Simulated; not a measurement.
Molecular dynamics, with input and output: BSiN$_{2}$H$_{4}$OF (part 1 of 2)

- system: BSiN$_{2}$H$_{4}$OF, SMILES N[Si]1(F)NB1O
- method: RKS BLYP/6-31G*

The geometry comes from this level: PBE0-D4/def2-TZVP.

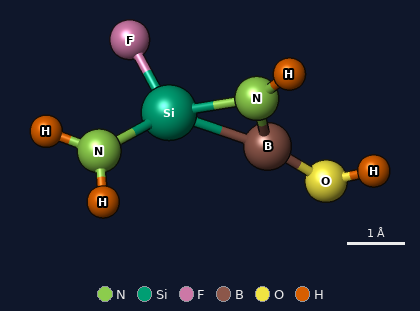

*The starting structure (ball-and-stick view, seen at a tilt).*

Bond lengths as drawn: B–N 1.42 Å, B–O 1.35 Å, B–Si 1.90 Å, F–Si 1.60 Å, H–N 1.00 to 1.01 Å, H–O 0.96 Å and N–Si 1.69 to 1.73 Å.

## Input
```yaml
crystal:
  periodic: [false, false, false]
  atoms:
    - {symbol: N, position_ang: [-0.147439, -2.042940, -0.141975]}
    - {symbol: Si, position_ang: [-0.482135, -0.411870, -0.445425]}
    - {symbol: F, position_ang: [-1.930978, -0.477383, -1.119917]}
    - {symbol: N, position_ang: [-0.297261, 0.765178, 0.804303]}
    - {symbol: B, position_ang: [0.560270, 1.167432, -0.254916]}
    - {symbol: O, position_ang: [1.428056, 2.176478, -0.482861]}
    - {symbol: H, position_ang: [0.751821, -2.365436, 0.168076]}
    - {symbol: H, position_ang: [-0.738680, -2.778412, -0.488603]}
    - {symbol: H, position_ang: [-0.548059, 1.107885, 1.723524]}
    - {symbol: H, position_ang: [1.487705, 2.807767, 0.240992]}
basis:
  gaussian: {orbitals: "6-31G*"}
hamiltonian: {xc: {name: BLYP}}
md: {timestep: 0.5 fs, n_steps: 20, ensemble: nve, temperature: 1500, initial_velocities: maxwell_boltzmann, seed: 283}
```

Launch command:
```bash
dft run in.yaml --threads 4 --pin off --events-out ev --progress --plain --max-ram 10444MiB
```

## Log
```
Functional definition: BLYP
  name "BLYP"
  cite "Becke, Phys. Rev. A 38, 3098 (1988) doi:10.1103/PhysRevA.38.3098"
  cite "Lee, Yang & Parr, Phys. Rev. B 37, 785 (1988) doi:10.1103/PhysRevB.37.785"
  parameter beta = 0.0042
  parameter a = 0.04918
  parameter b = 0.132
  parameter c = 0.2533
  parameter d = 0.349
  exchange = b88_x(beta = beta)
  correlation = lyp_c(a = a, b = b, c = c, d = d)
1142 factors; their error is unknown
mean field evaluation 1: about -16344.7500 eV, gradient 1.0e2 eV
mean field evaluation 2: about -16297.3630 eV, gradient 1.7e2 eV
mean field evaluation 4: about -16363.4995 eV, gradient 1.6e1 eV
mean field evaluation 8: about -16363.9921 eV, gradient 1.5e-1 eV
mean field evaluation 16: about -16363.9137 eV, gradient 1.5e-3 eV
mean field -16363.91373167 eV, -601.3627377796 hartree, gradient 6.1e-5 eV, S^2 0.000000; 0 other end points of the search recorded, 0 dependent functions left out
the calculation of the forces begins
reference -16363.91404071 eV, -601.3627491368 hartree; 27, 27 occupied and 75, 75 virtual orbitals, 1142 factors
md step     0: t =     0.00 fs  T =  1500.0 K  F+E_penalty+E_count = -16363.91373167 eV  E_kin = 1.551120 eV  conserved = -16362.36261168 eV  (30 SCF iters)
these checks for a lower state are left out or cut short: starts, cluster_reference, orbital_swaps, neighbouring_geometries, increment
1142 factors; their error is unknown
mean field -16363.89337649 eV, -601.3619897407 hartree, gradient 1.4e-5 eV, S^2 0.000000; 0 other end points of the search recorded, 0 dependent functions left out
[... from here on the field's lines of each further geometry are left out, up to the last ...]
md step     1: t =     0.50 fs  T =  1480.5 K  F+E_penalty+E_count = -16363.89337649 eV  E_kin = 1.530986 eV  conserved = -16362.36239009 eV  (31 SCF iters)
md step     2: t =     1.00 fs  T =  1444.6 K  F+E_penalty+E_count = -16363.85593713 eV  E_kin = 1.493874 eV  conserved = -16362.36206299 eV  (31 SCF iters)
md step     3: t =     1.50 fs  T =  1397.3 K  F+E_penalty+E_count = -16363.80666630 eV  E_kin = 1.444899 eV  conserved = -16362.36176754 eV  (31 SCF iters)
md step     4: t =     2.00 fs  T =  1343.0 K  F+E_penalty+E_count = -16363.75042299 eV  E_kin = 1.388810 eV  conserved = -16362.36161254 eV  (31 SCF iters)
md step     5: t =     2.50 fs  T =  1284.7 K  F+E_penalty+E_count = -16363.69002765 eV  E_kin = 1.328447 eV  conserved = -16362.36158099 eV  (32 SCF iters)
md step     6: t =     3.00 fs  T =  1223.2 K  F+E_penalty+E_count = -16363.62642988 eV  E_kin = 1.264877 eV  conserved = -16362.36155273 eV  (32 SCF iters)
md step     7: t =     3.50 fs  T =  1159.5 K  F+E_penalty+E_count = -16363.56040552 eV  E_kin = 1.198990 eV  conserved = -16362.36141524 eV  (32 SCF iters)
md step     8: t =     4.00 fs  T =  1095.7 K  F+E_penalty+E_count = -16363.49419818 eV  E_kin = 1.133043 eV  conserved = -16362.36115487 eV  (32 SCF iters)
md step     9: t =     4.50 fs  T =  1035.6 K  F+E_penalty+E_count = -16363.43178255 eV  E_kin = 1.070932 eV  conserved = -16362.36085068 eV  (32 SCF iters)
md step    10: t =     5.00 fs  T =   983.6 K  F+E_penalty+E_count = -16363.37774382 eV  E_kin = 1.017133 eV  conserved = -16362.36061037 eV  (32 SCF iters)
md step    11: t =     5.50 fs  T =   943.1 K  F+E_penalty+E_count = -16363.33569799 eV  E_kin = 0.975195 eV  conserved = -16362.36050319 eV  (31 SCF iters)
md step    12: t =     6.00 fs  T =   915.5 K  F+E_penalty+E_count = -16363.30725132 eV  E_kin = 0.946722 eV  conserved = -16362.36052890 eV  (31 SCF iters)
md step    13: t =     6.50 fs  T =   900.7 K  F+E_penalty+E_count = -16363.29198675 eV  E_kin = 0.931357 eV  conserved = -16362.36062934 eV  (32 SCF iters)
md step    14: t =     7.00 fs  T =   897.0 K  F+E_penalty+E_count = -16363.28831720 eV  E_kin = 0.927583 eV  conserved = -16362.36073462 eV  (32 SCF iters)
md step    15: t =     7.50 fs  T =   902.9 K  F+E_penalty+E_count = -16363.29451722 eV  E_kin = 0.933699 eV  conserved = -16362.36081815 eV  (32 SCF iters)
md step    16: t =     8.00 fs  T =   916.9 K  F+E_penalty+E_count = -16363.30911228 eV  E_kin = 0.948191 eV  conserved = -16362.36092103 eV  (32 SCF iters)
md step    17: t =     8.50 fs  T =   937.3 K  F+E_penalty+E_count = -16363.33030233 eV  E_kin = 0.969193 eV  conserved = -16362.36110950 eV  (32 SCF iters)
md step    18: t =     9.00 fs  T =   960.9 K  F+E_penalty+E_count = -16363.35503404 eV  E_kin = 0.993633 eV  conserved = -16362.36140059 eV  (31 SCF iters)
md step    19: t =     9.50 fs  T =   983.6 K  F+E_penalty+E_count = -16363.37880054 eV  E_kin = 1.017076 eV  conserved = -16362.36172503 eV  (32 SCF iters)
the calculation of the forces begins
reference -16363.39699012 eV, -601.3437478779 hartree; 27, 27 occupied and 75, 75 virtual orbitals, 1142 factors
1142 factors; their error is unknown
mean field evaluation 192: about -16363.4723 eV, gradient 2.3e-1 eV
mean field -16363.39668408 eV, -601.3437366314 hartree, gradient 2.2e-5 eV, S^2 0.000000; 1 other end points of the search recorded, 0 dependent functions left out
the calculation of the forces begins
reference -16363.39699012 eV, -601.3437478779 hartree; 27, 27 occupied and 75, 75 virtual orbitals, 1142 factors
md step    20: t =    10.00 fs  T =  1000.6 K  F+E_penalty+E_count = -16363.39668408 eV  E_kin = 1.034717 eV  conserved = -16362.36196746 eV  (31 SCF iters)
```

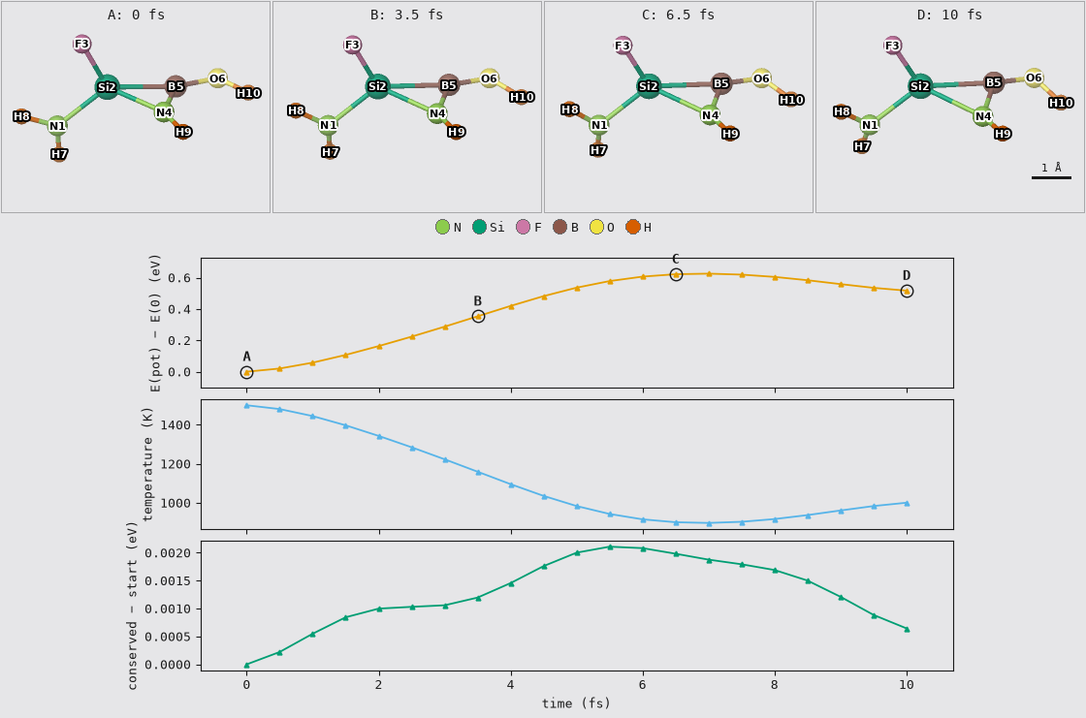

*Frames of the molecular dynamics (ball-and-stick, seen at a tilt) above the curves, on which the letters mark them.*

The trajectory kept here has 21 frames over 10 fs. The temperature starts at 1500 K, ranges from 897 to 1500 K and averages 940 K over the second half. The potential energy ends 0.517 eV above its first value. The conserved quantity stays within 0.0021 eV. After an unweighted best fit of the last frame on the first, the root-mean-square displacement is 0.19 Å.

```
Total energy: -16363.39699012 eV, -601.3437478779 hartree
Atom 0 at    -0.261545    -2.070130    -0.127669 Å, force     0.988766     0.377003     0.599129 eV/Å
Atom 1 at    -0.477269    -0.433929    -0.487390 Å, force     2.545247     2.607885     1.628522 eV/Å
Atom 2 at    -1.890358    -0.586830    -1.151624 Å, force    -2.653726     0.421056    -0.943543 eV/Å
Atom 3 at    -0.171915     0.821936     0.906092 Å, force    -1.243501    -1.286175    -1.486926 eV/Å
Atom 4 at     0.458121     1.307274    -0.257935 Å, force     0.822484    -0.849888     0.418064 eV/Å
Atom 5 at     1.439813     2.227781    -0.472256 Å, force    -0.006667     0.184073    -1.095639 eV/Å
Atom 6 at     0.612051    -2.565150    -0.118286 Å, force     0.311760    -0.497767     0.080936 eV/Å
Atom 7 at    -1.091250    -2.561780    -0.355107 Å, force    -0.731648    -1.334327    -0.308775 eV/Å
Atom 8 at    -0.478326     1.210792     1.789937 Å, force     0.021086     0.166463     0.652902 eV/Å
Atom 9 at     1.761815     2.640523     0.345098 Å, force    -0.053800     0.211678     0.455329 eV/Å
Dipole moment:     0.149148    -0.151196     0.421431 e Å
```

## Trajectory as extended XYZ (Å, eV, eV/Å), 20 of the 21 frames kept, from step=0 to step=20
```
10
Properties=species:S:1:pos:R:3:forces:R:3 step=0 time_fs=0.0 energy=-16363.91373 temperature=1500.0
N    -0.1474   -2.0429   -0.1420    0.0178  -0.2906   0.2369
Si   -0.4821   -0.4119   -0.4454    0.5455   0.1073  -0.3856
F    -1.9310   -0.4774   -1.1199   -1.1038  -0.0180  -0.5290
N    -0.2973    0.7652    0.8043   -0.0931   0.1378   0.4427
B     0.5603    1.1674   -0.2549    0.0886   0.0059  -0.1484
O     1.4281    2.1765   -0.4829    0.4905  -0.0667  -0.9713
H     0.7518   -2.3654    0.1681    0.5536  -0.2310   0.1733
H    -0.7387   -2.7784   -0.4886   -0.3254  -0.4639  -0.1979
H    -0.5481    1.1079    1.7235   -0.1803   0.2467   0.6385
H     1.4877    2.8078    0.2410    0.0065   0.5726   0.7408
10
Properties=species:S:1:pos:R:3:forces:R:3 step=1 time_fs=0.5 energy=-16363.89338 temperature=1480.5
N    -0.1526   -2.0441   -0.1414   -0.1690  -0.0169   0.1887
Si   -0.4839   -0.4145   -0.4484    0.9088   0.4740  -0.1022
F    -1.9258   -0.4829   -1.1202   -1.3754  -0.0122  -0.6296
N    -0.2896    0.7691    0.8098   -0.0815  -0.2044  -0.1734
B     0.5555    1.1763   -0.2553   -0.0148  -0.2201  -0.1055
O     1.4271    2.1772   -0.4819    0.6240   0.3341  -0.7443
H     0.7491   -2.3598    0.1548    0.6563  -0.4365   0.1884
H    -0.7753   -2.7517   -0.4868   -0.2311  -0.6328  -0.1655
H    -0.5452    1.1092    1.7163   -0.2881   0.4164   1.0971
H     1.5067    2.8068    0.2522   -0.0293   0.2985   0.4464
10
Properties=species:S:1:pos:R:3:forces:R:3 step=2 time_fs=1.0 energy=-16363.85594 temperature=1444.6
N    -0.1578   -2.0452   -0.1407   -0.3591   0.1234   0.1263
Si   -0.4856   -0.4171   -0.4514    1.2680   0.8210   0.1716
F    -1.9208   -0.4885   -1.1205   -1.6478  -0.0065  -0.7318
N    -0.2820    0.7730    0.8152   -0.0864  -0.5001  -0.6830
B     0.5508    1.1852   -0.2558   -0.1136  -0.4309  -0.0542
O     1.4263    2.1779   -0.4810    0.7765   0.7580  -0.4746
H     0.7479   -2.3553    0.1421    0.6762  -0.6060   0.1751
H    -0.8126   -2.7265   -0.4854   -0.0524  -0.7036  -0.0904
H    -0.5430    1.1115    1.7117   -0.3744   0.5505   1.4537
H     1.5255    2.8066    0.2645   -0.0871  -0.0057   0.1075
10
Properties=species:S:1:pos:R:3:forces:R:3 step=3 time_fs=1.5 energy=-16363.80667 temperature=1397.3
N    -0.1630   -2.0464   -0.1401   -0.5336   0.1435   0.0586
Si   -0.4872   -0.4197   -0.4543    1.6179   1.1444   0.4325
F    -1.9160   -0.4940   -1.1210   -1.9175  -0.0005  -0.8340
N    -0.2744    0.7768    0.8205   -0.1314  -0.7236  -1.0163
B     0.5460    1.1940   -0.2563   -0.2019  -0.6218   0.0014
O     1.4256    2.1788   -0.4802    0.9382   1.1588  -0.2083
H     0.7483   -2.3522    0.1297    0.6010  -0.7313   0.1338
H    -0.8499   -2.7029   -0.4842    0.2046  -0.6962   0.0183
H    -0.5418    1.1151    1.7106   -0.4169   0.6236   1.6416
H     1.5442    2.8064    0.2770   -0.1605  -0.2969  -0.2277
10
Properties=species:S:1:pos:R:3:forces:R:3 step=4 time_fs=2.0 energy=-16363.75042 temperature=1343.0
N    -0.1683   -2.0475   -0.1394   -0.6712   0.0746  -0.0039
Si   -0.4886   -0.4221   -0.4573    1.9534   1.4416   0.6780
F    -1.9115   -0.4995   -1.1216   -2.1805   0.0061  -0.9344
N    -0.2668    0.7805    0.8256   -0.2337  -0.8597  -1.1324
B     0.5412    1.2026   -0.2567   -0.2748  -0.7893   0.0570
O     1.4251    2.1799   -0.4794    1.0967   1.5032   0.0204
H     0.7502   -2.3508    0.1177    0.4339  -0.8103   0.0704
H    -0.8868   -2.6810   -0.4830    0.5160  -0.6419   0.1449
H    -0.5415    1.1203    1.7135   -0.3991   0.6200   1.6228
H     1.5625    2.8054    0.2890   -0.2408  -0.5443  -0.5227
10
Properties=species:S:1:pos:R:3:forces:R:3 step=5 time_fs=2.5 energy=-16363.69003 temperature=1284.7
N    -0.1738   -2.0486   -0.1387   -0.7555  -0.0457  -0.0525
Si   -0.4899   -0.4244   -0.4601    2.2698   1.7111   0.9063
F    -1.9072   -0.5051   -1.1222   -2.4324   0.0139  -1.0310
N    -0.2592    0.7840    0.8306   -0.3975  -0.9096  -1.0353
B     0.5363    1.2111   -0.2572   -0.3285  -0.9309   0.1087
O     1.4247    2.1811   -0.4787    1.2397   1.7713   0.1906
H     0.7531   -2.3514    0.1058    0.1931  -0.8468  -0.0060
H    -0.9224   -2.6607   -0.4814    0.8476  -0.5729   0.2714
H    -0.5422    1.1269    1.7202   -0.3174   0.5402   1.4025
H     1.5802    2.8032    0.2998   -0.3189  -0.7305  -0.7547
```

Timing: the run behind this (10 atoms in its input) took 22 s on 4 threads of Arm Neoverse V2. The host was shared, and the program was a development build.
